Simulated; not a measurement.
# Relaxation around N on the As site in AlAs

N on the As site in AlAs, a crystal with space group F4̄3m: charge state +1, in a supercell of 54 atoms whose total spin moment was set to 1 μB. The atoms were relaxed with r²SCAN.

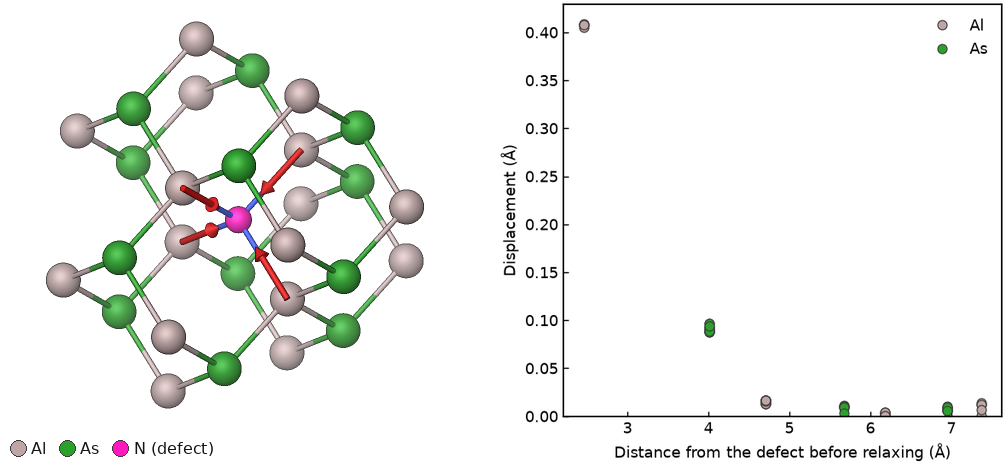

Left: the surroundings of the defect before relaxing, with arrows 4 times as long as the displacements. Right: how far each other atom moves.

The nearest neighbours of the N atom are four Al. Their distance from it shrinks from 2.46 to 2.05 Å on average. The largest displacement of another atom is 0.41 Å; beyond 6.0 Å, half the shortest distance between a defect and its periodic image, no atom moves by more than 0.02 Å.

The run (relaxation of atoms, r2SCAN, spin-polarised, Al27As26N, 54 atoms, charge +1, k-mesh 2×2×2, cutoff 500 eV) took 26 min on 4 threads of Arm Neoverse V1, shared host.
